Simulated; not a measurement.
# Single-point calculation, with input and output: CH₅FSi

- system: CH₅FSi
- method: RKS PBE-D4/def2-TZVPP

The geometry is a minimum found at another level. The geometry comes from this level: PBE0-D4/def2-TZVP.

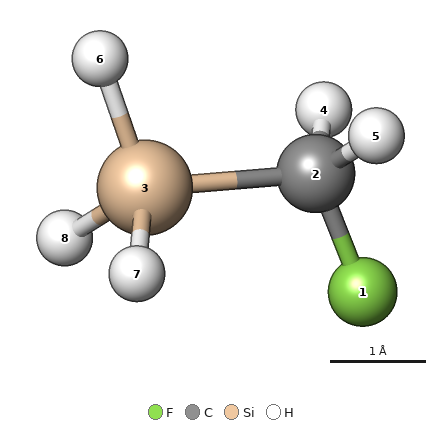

The structure as given in the input (ball-and-stick view, seen at a tilt; atoms are numbered from 1 in the order of the input).

### Input
```yaml
crystal:
  periodic: [false, false, false]
  atoms:
    - {symbol: F, position_ang: [-0.732900, -0.495905, -1.720274]}
    - {symbol: C, position_ang: [-0.514569, 0.429196, -0.704822]}
    - {symbol: Si, position_ang: [0.486848, -0.356854, 0.698745]}
    - {symbol: H, position_ang: [-1.488596, 0.780240, -0.347782]}
    - {symbol: H, position_ang: [0.011772, 1.288629, -1.133511]}
    - {symbol: H, position_ang: [0.688532, 0.676535, 1.749983]}
    - {symbol: H, position_ang: [1.804326, -0.812747, 0.188931]}
    - {symbol: H, position_ang: [-0.255423, -1.509104, 1.268708]}
basis:
  gaussian: {orbitals: def2-TZVPP}
hamiltonian: {xc: pbe, dispersion: d4}
```

Hardware: 2 threads of Arm Neoverse V1, 23 GiB of memory available, shared host.

Launched with:
```bash
dft run in.yaml --threads 2 --pin off --events-out ev --progress --plain --max-ram 4352MiB
```

### Log
```
Functional definition: PBE
  name "PBE"
  cite "Perdew, Burke & Ernzerhof, Phys. Rev. Lett. 77, 3865 (1996) doi:10.1103/PhysRevLett.77.3865"
  parent pbe
  parameter kappa = 0.804
  parameter beta = 0.06672455060314922
  exchange = pbe_x(kappa = kappa, mu = beta*pi^2/3)
  correlation = pbe_c(beta = beta)
919 factors; their error is unknown
mean field evaluation 1: about -11701.5767 eV, gradient 4.4e1 eV
mean field evaluation 2: about -11697.1156 eV, gradient 5.9e1 eV
mean field evaluation 4: about -11706.0172 eV, gradient 1.3e0 eV
mean field evaluation 8: about -11706.0214 eV, gradient 7.3e-2 eV
mean field evaluation 16: about -11705.9949 eV, gradient 3.1e-5 eV
mean field -11705.99487296 eV, -430.1873769728 hartree, gradient 3.1e-5 eV, S^2 0.000000; 0 other end points of the search recorded, 0 dependent functions left out
reference -11705.99491093 eV, -430.1873783684 hartree; 17, 17 occupied and 157, 157 virtual orbitals, 919 factors
Total energy: -11706.10361196 eV, -430.1913730576 hartree
```

### Results in brief

- outcome: converged
- total energy: −11706.1036 eV
- mean-field energy: −11705.9949 eV
- dispersion energy: −0.1087 eV
- SCF solution under orbital rotations: stable
- wall time: 1.7 s (CPU time 3.1 s)
- peak memory: 0.16 GiB
